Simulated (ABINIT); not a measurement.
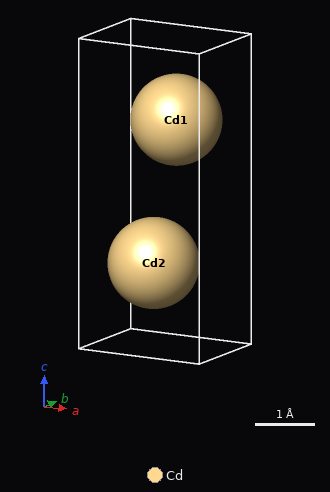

*The structure (spheres-only view of the cell of the calculation, seen slightly off an axis; atoms are numbered from 1 in the order of the input). An atom can appear more than once, as a periodic image.*

# Cd: positron calculation (part 1 of 2)

- system: Cd (P6₃/mmc, 2 atoms in the cell)
- method: Kohn-Sham DFT of a periodic cell, PBEsol, JTH PAW PBE v2.0, no spin polarisation (ABINIT 10.8.3)

The structure derives from an entry of the Crystallography Open Database.

### Input
```
# Datasets
ndtset 2

# Pseudopotentials
pp_dirpath "./"
pseudos "Cd.GGA_PBE-JTH.xml"

# Structure
acell 3*1.0 Angstrom
rprim
     3.0054618700     0.0000000000     0.0000000000
    -1.5027309300     2.6028063300     0.0000000000
     0.0000000000     0.0000000000     5.2975847000
ntypat 1
znucl 48
natom 2
typat 1 1
chkprim 0
chksymtnons 0
tolsym 1.0e-6
xred
            2/3            1/3            3/4
            1/3            2/3            1/4

# Plane-wave basis
ecut 598.650497 eV
pawecutdg 44.0
ecutsm 0.5

# Exchange and correlation
ixc -116133

# SCF cycle
nstep 80

# Output
iomode 3
prteig 0
prtebands 0
prtwf 0

# Dataset 1: electrons
kptopt1 1
ngkpt1 7 7 4
nshiftk1 1
shiftk1 0.0 0.0 0.0
nband1 16
occopt1 3
tsmear1 0.136 eV
tolvrs1 1.0e-10
prtden1 1

# Dataset 2: positron in the electrons' density
positron2 1
ixcpositron2 11
getden2 1
kptopt2 0
nkpt2 1
kpt2 0.0 0.0 0.0
nband2 1
occopt2 2
occ2 1.0
posocc2 1.0
toldfe2 1.0e-7
nline2 10
nnsclo2 2
optforces2 0
optstress2 0
prtden2 0
```

Launch command:
```bash
abinit run.abi > log 2>&1
```

### Output
```
.Version 10.8.3 of ABINIT
 DATASET    1 : space group P6_3/m m c (#194); Bravais hP (primitive hexag.)
================================================================================
 Values of the parameters that define the memory need for DATASET  1.
     intxc =       0    ionmov =       0      iscf =      17    lmnmax =      18
     lnmax =       6     mgfft =      45  mpssoang =       3    mqgrid =    3001
     natom =       2  nloc_mem =       2    nspden =       1   nspinor =       1
    nsppol =       1      nsym =      24    n1xccc =       1    ntypat =       1
    occopt =       3   xclevel =       2
       mpw =        1402          nfft =       25920          nkpt =          24
 PAW method is used; the additional fine FFT grid is defined by:
   mgfftf=        60    nfftf =     77760
================================================================================
================================================================================

 DATASET    2 : space group P6_3/m m c (#194); Bravais hP (primitive hexag.)
================================================================================
 Values of the parameters that define the memory need for DATASET  2.
     intxc =       0    ionmov =       0      iscf =      17    lmnmax =      18
     lnmax =       6     mgfft =      45  mpssoang =       3    mqgrid =    3001
     natom =       2  nloc_mem =       2    nspden =       1   nspinor =       1
    nsppol =       1      nsym =      24    n1xccc =       1    ntypat =       1
    occopt =       2   xclevel =       2
       mpw =         662          nfft =       25920          nkpt =           1
 PAW method is used; the additional fine FFT grid is defined by:
   mgfftf=        60    nfftf =     77760
================================================================================
================================================================================

--------------------------------------------------------------------------------
------------- Echo of variables that govern the present computation ------------
--------------------------------------------------------------------------------
 -outvars: echo values of preprocessed input variables --------
            acell      1.8897261259E+00  1.8897261259E+00  1.8897261259E+00 Bohr
              amu      1.12411000E+02
          chkprim           0
      chksymtnons           0
             ecut      2.20000000E+01 Hartree
           ecutsm      5.00000000E-01 Hartree
           getden1          0
           getden2          1
              ixc     -116133
      ixcpositron1          1
      ixcpositron2         11
           jdtset        1    2
           kptopt1          1
           kptopt2          0
         kptrlatt        7    0    0      0    7    0      0    0    4
          kptrlen1     3.97564987E+01
          kptrlen2     3.00000000E+01
            natom           2
            nband1         16
            nband2          1
           ndtset           2
            ngfft          24      24      45
          ngfftdg          36      36      60
             nkpt1         24
             nkpt2          1
            nline1          4
            nline2         10
           nnsclo1          0
           nnsclo2          2
            nstep          80
             nsym          24
           ntypat           1
           occopt1          3
           occopt2          2
        optforces1          2
        optforces2          0
        optstress1          1
        optstress2          0
        pawecutdg      4.40000000E+01 Hartree
         positron1          0
         positron2          1
           prtden1          1
           prtden2          0
        prtebands           0
           prteig           0
            prtwf           0
            rprim      3.0054618700E+00  0.0000000000E+00  0.0000000000E+00
                      -1.5027309300E+00  2.6028063300E+00  0.0000000000E+00
                       0.0000000000E+00  0.0000000000E+00  5.2975847000E+00
           shiftk1     0.00000000E+00  0.00000000E+00  0.00000000E+00
           shiftk2     5.00000000E-01  5.00000000E-01  5.00000000E-01
          spgroup         194
           toldfe1     0.00000000E+00 Hartree
           toldfe2     1.00000000E-07 Hartree
           tolsym      1.00000000E-06
           tolvrs1     1.00000000E-10
           tolvrs2     0.00000000E+00
           tsmear1     4.99790782E-03 Hartree
           tsmear2     1.00000000E-02 Hartree
            typat      1  1
           useylm           1
           xangst      1.5027309367E+00  8.6760211000E-01  3.9731885250E+00
                       3.3333333551E-09  1.7352042200E+00  1.3243961750E+00
            xcart      2.8397499112E+00  1.6395303742E+00  7.5082381588E+00
                       6.2990871275E-09  3.2790607483E+00  2.5027460529E+00
             xred      6.6666666667E-01  3.3333333333E-01  7.5000000000E-01
                       3.3333333333E-01  6.6666666667E-01  2.5000000000E-01
            znucl       48.00000

================================================================================

 chkinp: Checking input parameters for consistency, jdtset=   1.

 chkinp: Checking input parameters for consistency, jdtset=   2.

================================================================================
== DATASET  1 ==================================================================

--- !DatasetInfo
iteration_state: {dtset: 1, }
dimensions: {natom: 2, nkpt: 24, mband: 16, nsppol: 1, nspinor: 1, nspden: 1, mpw: 1402, }
cutoff_energies: {ecut:  22.0, pawecutdg:  44.0, }
electrons: {nelect:   2.40000000E+01, charge:   0.00000000E+00, occopt:   3.00000000E+00, tsmear:   4.99790782E-03, }
meta: {optdriver: 0, ionmov: 0, optcell: 0, iscf: 17, paral_kgb: 0, }
...

 Real(R)+Recip(G) space primitive vectors, cartesian coordinates (Bohr,Bohr^-1):
 R(1)=  5.6794998  0.0000000  0.0000000  G(1)=  0.1760718  0.1016551  0.0000000
 R(2)= -2.8397499  4.9185911  0.0000000  G(2)=  0.0000000  0.2033103  0.0000000
 R(3)=  0.0000000  0.0000000 10.0109842  G(3)=  0.0000000  0.0000000  0.0998903
 Unit cell volume ucvol=  2.7965822E+02 bohr^3
 Angles (23,13,12)=  9.00000000E+01  9.00000000E+01  1.20000000E+02 degrees

 Coarse grid specifications (used for wave-functions):

 getcut: wavevector=  0.0000  0.0000  0.0000  ngfft=  24  24  45
         ecut(hartree)=     22.000   => boxcut(ratio)=   2.00136

 Fine grid specifications (used for densities):

 getcut: wavevector=  0.0000  0.0000  0.0000  ngfft=  36  36  60
         ecut(hartree)=     44.000   => boxcut(ratio)=   2.00716

--- Pseudopotential description ------------------------------------------------
- pspini: atom type   1  psp file is ./Cd.GGA_PBE-JTH.xml
 Pseudopotential format is: paw10
 basis_size (lnmax)=  6 (lmn_size= 18), orbitals=   0   0   1   1   2   2
 Spheres core radius: rc_sph= 2.50233826
 Shapefunction is BESSEL type: shapef(r,l)=aa(1,l)*jl(q(1,l)*r)+aa(2,l)*jl(q(2,l)*r)
 Radius for shape functions =  2.31074885
 Compensation charge density is not taken into account in XC energy/potential

   1.24002896E+03                                ecore*ucvol(ha*bohr**3)
--------------------------------------------------------------------------------

================================================================================

--- !BeginCycle
iteration_state: {dtset: 1, }
solver: {iscf: 17, nstep: 80, nline: 4, wfoptalg: 10, }
tolerances: {tolvrs: 1.00E-10, }
...

     iter   Etot(hartree)      deltaE(h)  residm     nres2
 ETOT  1  -94.994216137912    -9.499E+01 3.990E-01 2.529E+00
 ETOT  2  -95.127463777644    -1.332E-01 1.984E-01 1.048E+02
 ETOT  3  -95.124137923096     3.326E-03 2.043E-01 5.895E+01
 ETOT  4  -95.116401994450     7.736E-03 2.295E-01 1.311E-01
 ETOT  5  -95.117227623947    -8.256E-04 6.576E-02 4.520E-02
 ETOT  6  -95.117273127275    -4.550E-05 2.078E-02 4.685E-02
 ETOT  7  -95.117302947346    -2.982E-05 3.325E-02 5.277E-02
 ETOT  8  -95.117317969705    -1.502E-05 2.134E-02 5.682E-02
 ETOT  9  -95.117356303800    -3.833E-05 1.455E-02 6.604E-02
 ETOT 10  -95.117376559855    -2.026E-05 1.518E-02 6.871E-02
[... 46 further cycles ...]
 ETOT 57  -95.117799858846    -4.329E-11 6.150E-03 1.289E-09
 ETOT 58  -95.117799857063     1.783E-09 3.990E-03 1.902E-08
 ETOT 59  -95.117799858391    -1.328E-09 4.554E-03 1.199E-09
 ETOT 60  -95.117799858808    -4.171E-10 4.332E-03 1.656E-09
 ETOT 61  -95.117799858947    -1.397E-10 3.156E-03 9.274E-10
 ETOT 62  -95.117799858925     2.271E-11 1.865E-03 6.402E-10
 ETOT 63  -95.117799859009    -8.401E-11 1.528E-03 1.735E-10
 ETOT 64  -95.117799858774     2.348E-10 1.270E-03 1.799E-09
 ETOT 65  -95.117799858993    -2.190E-10 8.710E-04 1.402E-10
 ETOT 66  -95.117799859019    -2.618E-11 1.370E-03 4.377E-11

 At SCF step   66       nres2   =  4.38E-11 < tolvrs=  1.00E-10 =>converged.

 Cartesian components of stress tensor (hartree/bohr^3)
  sigma(1 1)= -4.76290889E-06  sigma(3 2)=  0.00000000E+00
  sigma(2 2)= -4.76291467E-06  sigma(3 1)=  0.00000000E+00
  sigma(3 3)= -1.64063511E-05  sigma(2 1)= -3.04490945E-11

--- !ResultsGS
iteration_state: {dtset: 1, }
comment   : Summary of ground state results
lattice_vectors:
- [  5.6794998,   0.0000000,   0.0000000, ]
- [ -2.8397499,   4.9185911,   0.0000000, ]
- [  0.0000000,   0.0000000,  10.0109842, ]
lattice_lengths: [   5.67950,    5.67950,   10.01098, ]
lattice_angles: [ 90.000,  90.000, 120.000, ] # degrees, (23, 13, 12)
lattice_volume:   2.7965822E+02
convergence: {deltae: -2.618E-11, res2:  4.377E-11, residm:  1.370E-03, diffor: null, }
etotal    :  -9.51177999E+01
entropy   :   0.00000000E+00
fermie    :   2.95953779E-01
cartesian_stress_tensor: # hartree/bohr^3
- [ -4.76290889E-06,  -3.04490945E-11,   0.00000000E+00, ]
- [ -3.04490945E-11,  -4.76291467E-06,   0.00000000E+00, ]
- [  0.00000000E+00,   0.00000000E+00,  -1.64063511E-05, ]
pressure_GPa:   2.5432E-01
xred      :
- [  6.6667E-01,   3.3333E-01,   7.5000E-01, Cd]
- [  3.3333E-01,   6.6667E-01,   2.5000E-01, Cd]
cartesian_forces: # hartree/bohr
- [  9.10270093E-27,   2.45254185E-26,  -0.00000000E+00, ]
- [ -9.10270093E-27,  -2.45254185E-26,  -0.00000000E+00, ]
force_length_stats: {min:   2.61601858E-26, max:   2.61601858E-26, mean:   2.61601858E-26, }
...

 Integrated electronic density in atomic spheres:
 ------------------------------------------------
 Atom  Sphere_radius  Integrated_density
    1        2.50234         10.46944264
    2        2.50234         10.46944264

================================================================================

 ----iterations are completed or convergence reached----
```
